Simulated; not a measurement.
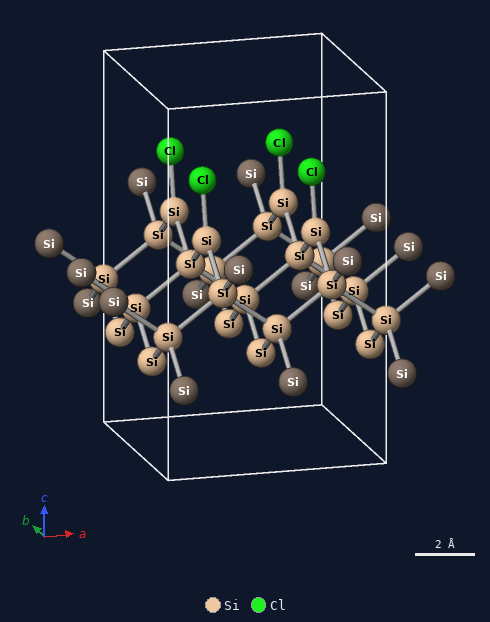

Fig. 1: The input geometry (ball-and-stick view of the 2 × 2 repeat of the cell, with the vacuum cut short, seen slightly off an axis; neighbours outside the cell are drawn fainter). An atom can appear more than once, as a periodic image. Near neighbours in the periodic cell (some may lie outside the picture): Si has 2 Si at 2.37 Å; Si has 4 Si at 2.35 to 2.39 Å; Si has 1 Cl at 2.06 Å and 2 Si at 2.35 Å; Cl has 1 Si at 2.06 Å.

Geometry relaxation of Si4Cl (part 1 of 3)

The run: geometry relaxation of Si4Cl (slab, 5 atoms in the cell). Method and program: DFT PBE, scalar-relativistic, plane waves, PAW, PAW set soft_1, spin-polarised.

The structure derives from an entry of the Crystallography Open Database. The input holds or restrains some coordinates. Forces given for the steps count only the free coordinates.

**What the program printed**
```
Engine: dft, x86_64-unknown-linux-gnu
Pseudopotentials: kind: paw
Pseudopotential: Si, paw, valence charge 4, recommended cutoff 420 eV (normal), [file]
Pseudopotential: Cl, paw, valence charge 7, recommended cutoff 420 eV (normal), [file]
Functional definition: PBE
  parameter kappa = 0.804
  parameter beta = 0.06672455060314922
  exchange = pbe_x(kappa = kappa, mu = beta*pi^2/3)
  correlation = pbe_c(beta = beta)
Crystal: 5 atoms, lattice volume = 293.346 Å³
Basis set: ecut = 420 eV, 5801 PW (Γ), exchange–correlation on 54×54×270 points (8 copies of the dense FFT grid, shifted against one another)
Bands: 17, of which v1, the nominal top of the filled ones, is band 12 counted from 1 (11 counted from 0)
Symmetry: 2 space group operations
k-points: 16 of 49 (time reversal used)
Non-local potential: Si, projectors of the file, l = 0: 2, l = 1: 2, l = 2: 1
Non-local potential: Cl, projectors of the file, l = 0: 2, l = 1: 2, l = 2: 1
PAW form: soft (Blöchl's): semilocal exchange-correlation on the pseudo side does not see the compensation charge
PAW one-centre angular grid: Si, 110 points (default); XC on 64 Gauss nodes
PAW one-centre angular grid: Cl, 110 points (default); XC on 64 Gauss nodes
Initial density: superposition of atomic densities (neutral atoms: chi_scale 0, normalization atom)
Starting moments: Σ|m| = 1 μB on 1 of 5 sites
Initial wavefunctions: pseudopotential atomic-orbital guess
Functional: x = pbe(κ = 0.804, μ = 0.2195149727645171), c = pbe(β = 0.06672455060314922)
SCF iter   1: F=—  HF=-3621.588531 eV  |F-HF|=—  |Δ(HF+E_count)|=         —  Δρ=1.61e-2 (↑1.42e-2 ↓1.61e-2)  dr2=3.27e0  dr2_m=2.22e-1  M=0.026 μB ∫|m|=0.160 μB  β_m=0.30  ethr=3.10e-3  p=-0.000 e·Å  D=-1.21e-7 V/Å  ΔV_dip=0.00 eV  dr2_dipole=4.15e-1  V_vac-E_F(+/−)=5.88/5.88 eV  ⟨swp⟩=11.5  Hψ=4871  notcnv=0
efield: sawtooth ramp at fractional position 0.8398 (placed from the atoms, in the widest stretch of the axis that holds none; the zero of the levels goes with the place), width 0.0400; the density the first Hamiltonian is built on has a dipole p = -0.000 e·Å; the dipole correction subtracts the counter field D = -1.21e-7 V/Å, which shifts the + side's vacuum level by +0.00 eV against the − side's; the planar-averaged density in the ramp window peaks in size at 3.2e-7 e/Å³
preconditioner: auto → Resta (q_TF=auto, 1.785 Å⁻¹)  ε∞=2.8  [insulator: Δε(μ)=0.084 eV  Ē_g=7.313 eV  σ=0.050 eV  W_gap=0.69  n_scr=30 (ndim 8)  ℏωp=9.9 eV  f_vac=0.500  D(μ)=1.04/eV (n_scr^D=4)  ε∞_Penn≈2.8  vacuum switching on, ρ_ref=3.9e-3 e/Å³]
spin=Collinear: Resta preconditioning applied to the charge; magnetization (m = ρ↑ − ρ↓) channel mixes plain (no charge-response kernel on spin).
SCF iter   2: F=—  HF=-3621.375737 eV  |F-HF|=—  |Δ(HF+E_count)|=   2.13e-1  Δρ=1.20e-2 (↑9.42e-3 ↓1.20e-2)  dr2=2.89e0  dr2_m=1.20e-1  M=0.037 μB ∫|m|=0.111 μB  β_m=0.30  ethr=3.10e-3  p=0.126 e·Å  D=7.76e-2 V/Å  ΔV_dip=-1.52 eV  dr2_dipole=8.51e-1  V_vac-E_F(+/−)=4.77/6.29 eV  ⟨swp⟩=3.4  Hψ=1097  notcnv=0  defer=38  κ⁻¹=1.0e0(r=1)
preconditioner: auto → LDOS  [metal: Δε(μ)=0.028 eV  Ē_g=7.410 eV  σ=0.050 eV  W_gap=0.29  n_scr=30 (ndim 8)  ℏωp=9.9 eV  f_vac=0.500  D(μ)=3.11/eV (n_scr^D=8)]
spin=Collinear: LDOS preconditioning applied to the charge; magnetization (m = ρ↑ − ρ↓) channel mixes plain (no charge-response kernel on spin).
SCF iter   3: F=—  HF=-3621.272002 eV  |F-HF|=—  |Δ(HF+E_count)|=   1.04e-1  Δρ=8.96e-3 (↑7.80e-3 ↓8.96e-3)  dr2=7.46e-1  dr2_m=6.18e-2  M=0.060 μB ∫|m|=0.108 μB  β_m=0.30  ethr=3.10e-3  p=0.073 e·Å  D=4.52e-2 V/Å  ΔV_dip=-0.89 eV  dr2_dipole=2.74e-3  V_vac-E_F(+/−)=5.06/5.95 eV  ⟨swp⟩=1.5  Hψ=790  notcnv=0  defer=36  κ⁻¹=1.1e-2(r=2)
SCF iter   4: F=—  HF=-3621.144368 eV  |F-HF|=—  |Δ(HF+E_count)|=   1.28e-1  Δρ=4.10e-3 (↑4.10e-3 ↓3.61e-3)  dr2=7.84e-2  dr2_m=3.29e-2  M=0.039 μB ∫|m|=0.084 μB  β_m=0.30  ethr=3.10e-3  p=0.092 e·Å  D=5.65e-2 V/Å  ΔV_dip=-1.11 eV  dr2_dipole=2.49e-2  V_vac-E_F(+/−)=4.55/5.66 eV  ⟨swp⟩=3.9  Hψ=1087  notcnv=0  defer=38  κ⁻¹=3.1e-4(r=3)
SCF iter   5: F=—  HF=-3621.150319 eV  |F-HF|=—  |Δ(HF+E_count)|=   5.95e-3  Δρ=2.74e-3 (↑2.65e-3 ↓2.74e-3)  dr2=4.26e-2  dr2_m=1.74e-2  M=0.042 μB ∫|m|=0.074 μB  β_m=0.30  ethr=3.41e-4  p=0.046 e·Å  D=2.84e-2 V/Å  ΔV_dip=-0.56 eV  dr2_dipole=9.63e-3  V_vac-E_F(+/−)=4.93/5.49 eV  ⟨swp⟩=3.0  Hψ=1136  notcnv=0  defer=38  κ⁻¹=7.8e-5(r=4)
SCF iter   6: F=—  HF=-3621.152808 eV  |F-HF|=—  |Δ(HF+E_count)|=   2.49e-3  Δρ=1.95e-3 (↑1.95e-3 ↓1.95e-3)  dr2=3.27e-3  dr2_m=9.46e-3  M=0.036 μB ∫|m|=0.062 μB  β_m=0.30  ethr=1.85e-4  p=0.055 e·Å  D=3.38e-2 V/Å  ΔV_dip=-0.66 eV  dr2_dipole=3.85e-5  V_vac-E_F(+/−)=4.82/5.49 eV  ⟨swp⟩=1.8  Hψ=703  notcnv=0  defer=38  κ⁻¹=7.0e-5(r=5)
SCF iter   7: F=—  HF=-3621.156934 eV  |F-HF|=—  |Δ(HF+E_count)|=   4.13e-3  Δρ=1.43e-3 (↑1.34e-3 ↓1.43e-3)  dr2=5.02e-4  dr2_m=5.11e-3  M=0.034 μB ∫|m|=0.054 μB  β_m=0.30  ethr=1.42e-5  p=0.052 e·Å  D=3.22e-2 V/Å  ΔV_dip=-0.63 eV  dr2_dipole=2.62e-5  V_vac-E_F(+/−)=4.84/5.47 eV  ⟨swp⟩=2.3  Hψ=884  notcnv=0  defer=38  κ⁻¹=7.0e-6(r=6)
SCF iter   8: F=—  HF=-3621.158925 eV  |F-HF|=—  |Δ(HF+E_count)|=   1.99e-3  Δρ=1.05e-3 (↑9.93e-4 ↓1.05e-3)  dr2=2.50e-4  dr2_m=2.78e-3  M=0.033 μB ∫|m|=0.049 μB  β_m=0.42  ethr=2.18e-6  p=0.050 e·Å  D=3.08e-2 V/Å  ΔV_dip=-0.61 eV  dr2_dipole=3.35e-5  V_vac-E_F(+/−)=4.86/5.46 eV  ⟨swp⟩=2.3  Hψ=844  notcnv=0  defer=38
Mixer restart at iter 8: flushing history
spin-set hold released at iteration 8 (site moments contracting): the magnetisation degrees of freedom join the quasi-Newton model from the next iteration; the mixer history was flushed
SCF iter   9: F=—  HF=-3621.160341 eV  |F-HF|=—  |Δ(HF+E_count)|=   1.42e-3  Δρ=6.71e-4 (↑6.36e-4 ↓6.71e-4)  dr2=1.50e-4  dr2_m=1.13e-3  M=0.031 μB ∫|m|=0.042 μB  β_m=0.57  ethr=1.09e-6  p=0.050 e·Å  D=3.10e-2 V/Å  ΔV_dip=-0.61 eV  dr2_dipole=2.05e-5  V_vac-E_F(+/−)=4.85/5.46 eV  ⟨swp⟩=2.1  Hψ=774  notcnv=0  defer=38
density mixer auto → msr1: a metal under ldos (density of states about μ 0.71 of a free-electron gas's, 30 screened modes)
SCF iter  10: F=—  HF=-3621.161322 eV  |F-HF|=—  |Δ(HF+E_count)|=   9.81e-4  Δρ=4.78e-5 (↑4.78e-5 ↓4.03e-5)  dr2=2.91e-5  dr2_m=3.75e-6  M=0.026 μB ∫|m|=0.030 μB  β_m=0.79  ethr=6.51e-7  p=0.051 e·Å  D=3.12e-2 V/Å  ΔV_dip=-0.61 eV  dr2_dipole=4.14e-6  V_vac-E_F(+/−)=4.85/5.46 eV  ⟨swp⟩=3.1  Hψ=986  notcnv=0  defer=38
SCF iter  11: F=—  HF=-3621.161337 eV  |F-HF|=—  |Δ(HF+E_count)|=   1.48e-5  Δρ=1.70e-5 (↑1.70e-5 ↓9.39e-6)  dr2=4.69e-6  dr2_m=2.96e-7  M=0.024 μB ∫|m|=0.027 μB  β_m=0.89  ethr=6.79e-8  p=0.051 e·Å  D=3.12e-2 V/Å  ΔV_dip=-0.61 eV  dr2_dipole=9.52e-7  V_vac-E_F(+/−)=4.85/5.47 eV  ⟨swp⟩=14.8  Hψ=3734  notcnv=0
SCF iter  12: F=—  HF=-3621.161339 eV  |F-HF|=—  |Δ(HF+E_count)|=   2.33e-6  Δρ=1.04e-5 (↑1.04e-5 ↓8.43e-6)  dr2=9.33e-7  dr2_m=2.01e-7  M=0.022 μB ∫|m|=0.025 μB  β_m=0.95  ethr=2.04e-8  p=0.051 e·Å  D=3.12e-2 V/Å  ΔV_dip=-0.61 eV  dr2_dipole=1.11e-7  V_vac-E_F(+/−)=4.85/5.47 eV  ⟨swp⟩=6.1  Hψ=2448  notcnv=0
SCF iter  13: F=—  HF=-3621.161341 eV  |F-HF|=—  |Δ(HF+E_count)|=   1.55e-6  Δρ=8.37e-6 (↑8.37e-6 ↓8.27e-6)  dr2=3.01e-7  dr2_m=1.50e-7  M=0.021 μB ∫|m|=0.023 μB  β_m=0.90  ethr=4.06e-9  p=0.050 e·Å  D=3.11e-2 V/Å  ΔV_dip=-0.61 eV  dr2_dipole=2.52e-9  V_vac-E_F(+/−)=4.86/5.47 eV  ⟨swp⟩=6.1  Hψ=2389  notcnv=0
SCF iter  14: F=—  HF=-3621.161342 eV  |F-HF|=—  |Δ(HF+E_count)|=   9.31e-7  Δρ=6.87e-6 (↑6.60e-6 ↓6.87e-6)  dr2=2.35e-8  dr2_m=1.19e-7  M=0.019 μB ∫|m|=0.022 μB  β_m=0.95  ethr=1.31e-9  p=0.051 e·Å  D=3.12e-2 V/Å  ΔV_dip=-0.61 eV  dr2_dipole=5.76e-10  V_vac-E_F(+/−)=4.86/5.47 eV  ⟨swp⟩=5.8  Hψ=2152  notcnv=0
SCF iter  15: F=—  HF=-3621.161343 eV  |F-HF|=—  |Δ(HF+E_count)|=   9.24e-7  Δρ=6.12e-6 (↑5.93e-6 ↓6.12e-6)  dr2=2.61e-8  dr2_m=9.57e-8  M=0.018 μB ∫|m|=0.020 μB  β_m=0.97  ethr=1.02e-10  p=0.051 e·Å  D=3.12e-2 V/Å  ΔV_dip=-0.61 eV  dr2_dipole=1.28e-9  V_vac-E_F(+/−)=4.86/5.47 eV  ⟨swp⟩=5.0  Hψ=2040  notcnv=0
SCF iter  16: F=—  HF=-3621.161345 eV  |F-HF|=—  |Δ(HF+E_count)|=   2.60e-6  Δρ=3.99e-6 (↑3.94e-6 ↓3.99e-6)  dr2=2.19e-8  dr2_m=4.05e-8  M=0.013 μB ∫|m|=0.014 μB  β_m=0.99  ethr=1.02e-10  p=0.051 e·Å  D=3.12e-2 V/Å  ΔV_dip=-0.61 eV  dr2_dipole=1.78e-9  V_vac-E_F(+/−)=4.86/5.47 eV  ⟨swp⟩=7.0  Hψ=2595  notcnv=0
SCF iter  17: F=—  HF=-3621.161347 eV  |F-HF|=—  |Δ(HF+E_count)|=   1.99e-6  Δρ=1.79e-6 (↑1.79e-6 ↓1.53e-6)  dr2=1.99e-8  dr2_m=5.36e-9  M=0.005 μB ∫|m|=0.005 μB  β_m=0.90  ethr=9.52e-11  p=0.051 e·Å  D=3.12e-2 V/Å  ΔV_dip=-0.61 eV  dr2_dipole=3.64e-9  V_vac-E_F(+/−)=4.86/5.47 eV  ⟨swp⟩=7.5  Hψ=2707  notcnv=0
SCF iter  18: F=-3621.161347 eV  HF=-3621.161347 eV  |F-HF|=2.29e-9  |Δ(HF+E_count)|=   2.75e-7  Δρ=6.50e-7 (↑6.50e-7 ↓6.32e-7)  dr2=1.20e-9  dr2_m=9.72e-10  M=0.002 μB ∫|m|=0.002 μB  ethr=8.64e-11  p=0.051 e·Å  D=3.12e-2 V/Å  ΔV_dip=-0.61 eV  dr2_dipole=1.13e-10  V_vac-E_F(+/−)=4.86/5.47 eV  ⟨swp⟩=6.1  Hψ=2463  notcnv=0
WARN: the starting moments were not kept: the SCF closed with an absolute magnetisation of 1.6e-3 μB, where they sum to 1 μB in size (1 site). That is at most 0.1 of that sum. Measured as dr2_m measures the in/out step, that magnetisation stands 2.0e-7 eV from none, at or under the dr2_threshold of 1.6e-5 eV: it is no larger than a step whose dr2_m would equal this threshold. The system may hold no moment; this SCF shows only that its start led to no more than that. To try another start: raise the starting moments (crystal.atoms[].spin, magnetization.per_species, magnetization.initial_magnetization, or on a non-collinear deck that types none of these the spinor_matrix: blocks that start its atoms; where the total moment is fixed, keep their sum and leave initial_magnetization as it is; typed ones take the place of any that the run laid by itself, positive ones on a crystal's lanthanoids without a Hubbard term where scf.initial_density.shell_occupations: [] is typed) or, if the notice of its spin-set hold's release reads "site moments contracting" or "site moments show no strong build", lengthen the hold (scf.mixing.spin_hold: { on: { confirm: 4 } }). Each may lead to a state that holds a moment. A second SCF, from the converged charge density, with the starting moments and any scf.initial_density.shell_occupations laid on it anew, would have followed, and was not run: the deck does not ask for one (magnetization.retry_lost_moments is false, the default). To let it run, set magnetization.retry_lost_moments: true and run the deck again, where that key's refused combinations let it; where memory then withholds it, that run's warning says so.
SCF 1 converged in 18 iterations: F = -3621.161347 eV  dr2 = 1.20e-9
  greatest PAW one-centre occupation: 0.907 electrons in one spin orbital (limit 2), on the Cl atom at site 4 (counted from 0), in its partial waves of l = 0
relax step   1: F+E_penalty+E_count = -3621.16134744 eV  Δ(F+E_penalty+E_count) = +0.000e0 eV  max|allowed force component| = 2.181e-1 eV/Å  Δτ_max = 0.0000 Å  (18 SCF iters, dr2 threshold 1.56e-5 eV, accepted)
Initial density: handed on by an earlier stage of this run
Starting moments: Σ|m| = 1 μB on 1 of 5 sites; this step starts from the density that it was given
Initial wavefunctions: those handed on with the density
iter 1 solved again at ethr=7.41e-6 eV; its pass at ethr=3.10e-3 eV (dr2=1.71e-3 eV) is discarded
```

The PBE relaxation behind this (5 atoms in its input) took 28 s of wall time on one thread of AMD EPYC 9R45 (Zen 5), with a peak memory of 0.56 GiB. Launch command: `dft run input.yaml --threads 1 --pin off --max-ram 3072MiB --backend cpu --events-out ev --progress --plain --runs-dir out`. The host was shared, and the program was a development build.
